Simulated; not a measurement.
# Relaxation around a K interstitial in KBr

A K interstitial in KBr, a crystal with space group Fm3̄m: neutral, in a supercell of 55 atoms whose total spin moment was set to 1 μB. The atoms were relaxed with PBEsol.

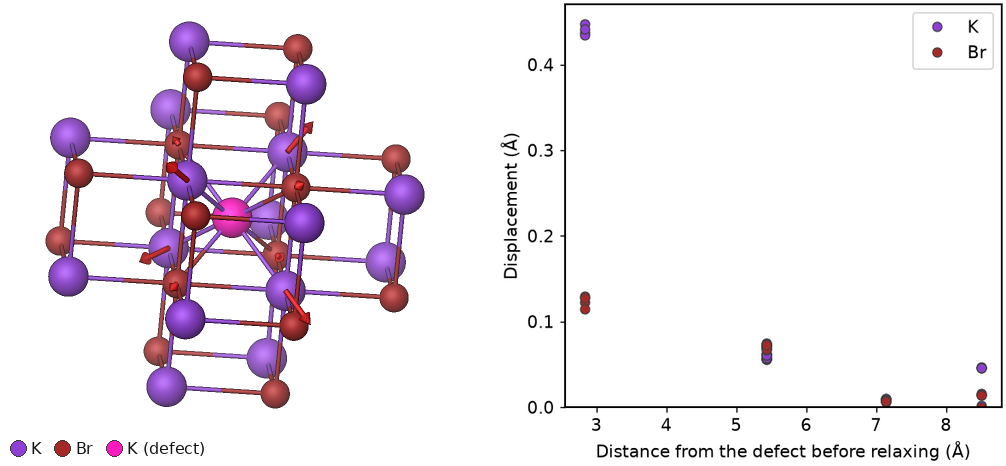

Left: the surroundings of the defect before relaxing, with arrows 3 times as long as the displacements. Right: how far each other atom moves.

The nearest neighbours of the K atom are four Br and four K. Their distance from it grows from 2.84 to 3.12 Å on average. They don't all do so alike: afterwards they lie between 2.96 and 3.28 Å away. The largest displacement of another atom is 0.45 Å; beyond 6.9 Å, half the shortest distance between a defect and its periodic image, no atom moves by more than 0.05 Å.

Cost of the run (relaxation of atoms, PBEsol, spin-polarised, K28Br27, 55 atoms, k-mesh 1×1×1, cutoff 420 eV): 2.1 min of wall time on 8 threads of Intel Xeon Platinum 8259CL at 2.50GHz (Skylake/Cascade Lake), shared host.
